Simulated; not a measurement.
# AsH₃+ (doublet): correlated methods under varied settings at a displaced geometry (v1)

Aim: run AsH₃+ (doublet) at one geometry under a spread of methods and options, and see what each costs and gives.

The runs use an electronic-structure code, Gaussian basis; the settings change from run to run.

17 further runs of the same task are left out: 7 that didn't finish, 10 set aside as unsound or not needed.

## (1) What is computed

The geometry is a PBE0/def2-TZVP stationary point (not a proven minimum) with its atoms shifted at random (size 0.040 Å). No spin-orbit coupling is included. The filled d shell of As may be among the frozen orbitals whatever the setting's name suggests; the logs give the count.

4 atoms, charge 1, spin multiplicity 2.

Atoms are counted from 1 here; the program's logs count them from 0.

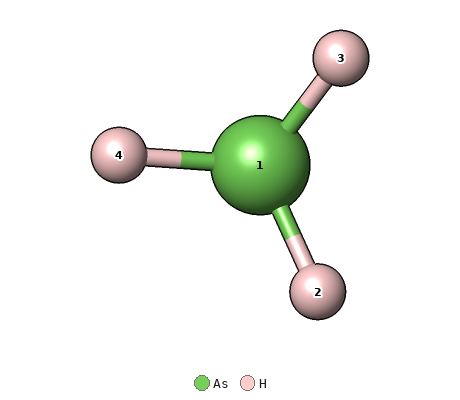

The geometry (arsenic green, hydrogen pink); atoms are numbered from 1 in the order of the file.

## (2) HF/6-31G

The input, in.yaml:

```yaml
crystal:
  periodic: [false, false, false]
  atoms:
    - {symbol: As, position_ang: [0.000175, -0.000109, -0.015041]}
    - {symbol: H, position_ang: [1.435454, -0.002488, 0.395928]}
    - {symbol: H, position_ang: [-0.684462, 1.281611, 0.345077]}
    - {symbol: H, position_ang: [-0.763996, -1.271049, 0.376987]}
basis:
  gaussian: {orbitals: 6-31G}
total_charge: 1
magnetization: {spin_polarized: false, initial_magnetization: 1}
hamiltonian: {xc: hf}
output: {orbitals: {seedname: orbitals}}
```

Run with:

```console
$ dft run in.yaml --threads 1 --pin off --events-out ev --progress --plain --max-ram 2393MiB
```

The program printed:

```text
Functional definition: HF
  name "HF"
  cite "Fock, Z. Phys. 61, 126 (1930) doi:10.1007/BF01340294"
  parent pbe
  exchange = exact_x
  correlation = 0
346 factors; integrals over basis functions are off by at most 4.3e-4 eV
mean field evaluation 1: about -60823.6787 eV, gradient 8.1e0 eV
mean field evaluation 2: about -60823.7195 eV, gradient 8.2e0 eV
mean field evaluation 4: about -60824.0169 eV, gradient 1.0e0 eV
mean field evaluation 8: about -60824.0184 eV, gradient 1.8e-4 eV
mean field -60824.01840952 eV, -2235.2414485493 hartree, gradient 8.5e-6 eV, S^2 0.750000; 0 other end points of the search recorded, 0 dependent functions left out
reference -60824.01840952 eV, -2235.2414485493 hartree; 18, 17 occupied and 17, 18 virtual orbitals, 346 factors
Total energy: -60824.01840952 eV, -2235.2414485493 hartree
```

Run time: 0.27 s. Hardware: 1 thread of Arm Neoverse V2, shared host.

## (3) BCCD on UHF/6-31G*

in.yaml: that of step 2 with these lines changed.

```diff
@@ -8,6 +8,6 @@
 basis:
-  gaussian: {orbitals: 6-31G}
+  gaussian: {orbitals: "6-31G*"}
 total_charge: 1
-magnetization: {spin_polarized: false, initial_magnetization: 1}
-hamiltonian: {xc: hf}
-output: {orbitals: {seedname: orbitals}}
+magnetization: {spin_polarized: true, initial_magnetization: 1}
+correlation: {method: bccd, electrons: outside_noble_gas, diis_vectors: 1}
+accuracy: high
```

Same command.

The program printed, shortened:

```text
Functional definition: HF
  name "HF"
  cite "Fock, Z. Phys. 61, 126 (1930) doi:10.1007/BF01340294"
  parent pbe
[...]
710 factors; integrals over basis functions are off by at most 4.0e-9 eV
[...]
mean field -60826.00410538 eV, -2235.3144215264 hartree, gradient 5.9e-8 eV, S^2 0.755944; 0 other end points of the search recorded, 0 dependent functions left out
14 core orbitals not correlated: weight in the atoms' cores, before any rotation towards them, 1.000 or more for the frozen orbitals, at most 0.000 for the correlated occupied ones
reference -60826.00410538 eV, -2235.3144215264 hartree; 4, 3 occupied and 23, 24 virtual orbitals, 710 factors
second order -2.14653880 eV of doubles, -0.00000000 eV of singles
cycle   1  -2.59269568 eV  change   -4.5e-1 eV  update   5.2e-2
[...]
cycle  28  -2.78077276 eV  change   2.5e-10 eV  update  5.3e-10
Total energy: -60828.78487814 eV, -2235.4166130403 hartree
```

Wall time 1.1 s (1 thread of Arm Neoverse V2, shared host).

From the report: ⟨S²⟩ of the determinant 0.756 (pure doublet: 0.75); correlation -2.7808 eV; largest double amplitude 0.06.

## (4) HF/6-31G

The input, in.yaml:

```yaml
crystal:
  periodic: [false, false, false]
  atoms:
    - {symbol: As, position_ang: [0.000175, -0.000109, -0.015041]}
    - {symbol: H, position_ang: [1.435454, -0.002488, 0.395928]}
    - {symbol: H, position_ang: [-0.684462, 1.281611, 0.345077]}
    - {symbol: H, position_ang: [-0.763996, -1.271049, 0.376987]}
basis:
  gaussian: {orbitals: 6-31G}
total_charge: 1
magnetization: {spin_polarized: false, initial_magnetization: 1}
hamiltonian: {xc: hf, pseudopotentials: {relativity: scalar}}
output: {forces: true, orbitals: {seedname: orbitals}}
```

The command is unchanged.

The program printed, shortened:

```text
Functional definition: HF
  name "HF"
  cite "Fock, Z. Phys. 61, 126 (1930) doi:10.1007/BF01340294"
  parent pbe
[...]
349 factors; integrals over basis functions are off by at most 3.1e-4 eV
[...]
mean field -61360.46594792 eV, -2254.9555319684 hartree, gradient 2.3e-5 eV, S^2 0.750000; 0 other end points of the search recorded, 0 dependent functions left out
[...]
reference -61360.46594792 eV, -2254.9555319684 hartree; 18, 17 occupied and 17, 18 virtual orbitals, 349 factors
Total energy: -61360.46594792 eV, -2254.9555319684 hartree
Relativity: scalar
Atom 0 at     0.000175    -0.000109    -0.015041 Å, force    -0.329214    -0.476135     0.303142 eV/Å
Atom 1 at     1.435454    -0.002488     0.395928 Å, force    -0.336335    -0.066966    -0.049496 eV/Å
Atom 2 at    -0.684462     1.281611     0.345077 Å, force     0.117781    -0.418452    -0.048476 eV/Å
Atom 3 at    -0.763996    -1.271049     0.376987 Å, force     0.547768     0.961553    -0.205171 eV/Å
Dipole moment:    -0.006400    -0.004091     0.106238 e Å
```

Wall time 0.36 s (1 thread of Arm Neoverse V2, shared host).

## (5) BCCD(T) on ROHF/6-31G

in.yaml: that of step 4 with these lines changed.

```diff
@@ -11,3 +11,3 @@
 magnetization: {spin_polarized: false, initial_magnetization: 1}
-hamiltonian: {xc: hf, pseudopotentials: {relativity: scalar}}
-output: {forces: true, orbitals: {seedname: orbitals}}
+correlation: {method: bccd_t, electrons: valence}
+scf: {lower_state_search: light}
```

Same command.

The program printed, shortened:

```text
Functional definition: HF
  name "HF"
  cite "Fock, Z. Phys. 61, 126 (1930) doi:10.1007/BF01340294"
  parent pbe
[...]
346 factors; integrals over basis functions are off by at most 4.3e-4 eV
[...]
mean field -60824.01840952 eV, -2235.2414485493 hartree, gradient 2.3e-6 eV, S^2 0.750000; 0 other end points of the search recorded, 0 dependent functions left out
[...]
9 core orbitals not correlated: weight in the atoms' cores, before any rotation towards them, 1.000 or more for the frozen orbitals, at most 0.000 for the correlated occupied ones
reference -60824.01840952 eV, -2235.2414485493 hartree; 9, 8 occupied and 17, 18 virtual orbitals, 346 factors
second order -5.46542231 eV of doubles, -0.01834803 eV of singles
cycle   1  -5.48846020 eV  change   -4.3e-3 eV  update   5.4e-2
[...]
cycle   9  -5.73546229 eV  change    4.8e-6 eV  update   7.7e-6
perturbative correction -0.06056099 eV, -0.0022255752 hartree
Total energy: -60829.81443279 eV, -2235.4544484759 hartree
```

It took 0.75 s on 1 thread of Arm Neoverse V2, shared host.

From the report: correlation -5.7960 eV; largest double amplitude 0.06.

## (6) CCSDT on ROHF/6-31G

in.yaml: that of step 5 with these lines changed.

```diff
@@ -11,3 +11,4 @@
 magnetization: {spin_polarized: false, initial_magnetization: 1}
-correlation: {method: bccd_t, electrons: valence}
-scf: {lower_state_search: light}
+correlation: {method: ccsdt, electrons: outside_noble_gas}
+scf: {omitted_lower_state_checks: [cluster_reference]}
+output: {forces: true}
```

Launched as before.

The program printed, shortened:

```text
Functional definition: HF
  name "HF"
  cite "Fock, Z. Phys. 61, 126 (1930) doi:10.1007/BF01340294"
  parent pbe
[...]
593 factors; integrals over basis functions are off by at most 4.9e-8 eV
[...]
mean field -60824.01869605 eV, -2235.2414590790 hartree, gradient 7.8e-7 eV, S^2 0.750000; 0 other end points of the search recorded, 0 dependent functions left out
14 core orbitals not correlated: weight in the atoms' cores, before any rotation towards them, 0.999 or more for the frozen orbitals, at most 0.000 for the correlated occupied ones
reference -60824.01869605 eV, -2235.2414590790 hartree; 4, 3 occupied and 17, 18 virtual orbitals, 593 factors
second order -1.45072221 eV of doubles, -0.01746560 eV of singles
cycle   1  -1.83521537 eV  change   -3.7e-1 eV  update   5.2e-2
[...]
cycle  13  -2.06494311 eV  change    8.7e-8 eV  update   1.7e-7
[...]
Total energy: -60826.08363916 eV, -2235.3173443387 hartree
Atom 0 at     0.000175    -0.000109    -0.015041 Å, force    -0.337273    -0.488212    -0.027740 eV/Å
Atom 1 at     1.435454    -0.002488     0.395928 Å, force     0.266905    -0.061996     0.072545 eV/Å
Atom 2 at    -0.684462     1.281611     0.345077 Å, force    -0.160446     0.123242     0.050737 eV/Å
Atom 3 at    -0.763996    -1.271049     0.376987 Å, force     0.230814     0.426966    -0.095542 eV/Å
Dipole moment:    -0.004733    -0.002340     0.096012 e Å
Checks for a lower state left out: cluster_reference
```

Run time: 3.2 s. Hardware: 1 thread of Arm Neoverse V2, shared host.

From the report: correlation -2.0649 eV; T1 0.012; largest double amplitude 0.07.

## (7) The runs in one table

Where basis and cores are those of an earlier FCI/6-31G run (-60826.0843 eV), and the state is the same kind, the miss against it is given.

| level | correlated | functions | energy (eV) | from FCI (meV) | time |
| --- | --- | --- | --- | --- | --- |
| HF/6-31G |  | 35 | -60824.0184 | 2065.9 | 0.27 s |
| BCCD on UHF/6-31G* | outside noble gas | 41 | -60828.7849 |  | 1.1 s |
| HF/6-31G (relativity set) |  | 35 | -61360.4659 |  | 0.36 s |
| BCCD(T) on ROHF/6-31G | valence | 35 | -60829.8144 |  | 0.75 s |
| CCSDT on ROHF/6-31G | outside noble gas | 35 | -60826.0836 | 0.6 | 3.2 s |

## (8) Outcome

| quantity | value |
| --- | --- |
| runs | 5 |
| quickest | HF/6-31G, 0.27 s |
| slowest | CCSDT on ROHF/6-31G, 3.2 s |

What this shows: Total energies in different bases, with other cores or another treatment of relativity can't be set against each other. CCSDT on ROHF/6-31G took 12 times as long as HF/6-31G; the jobs differ in more than the method. Hartree-Fock, CASSCF and CASCI lack dynamic correlation by design.
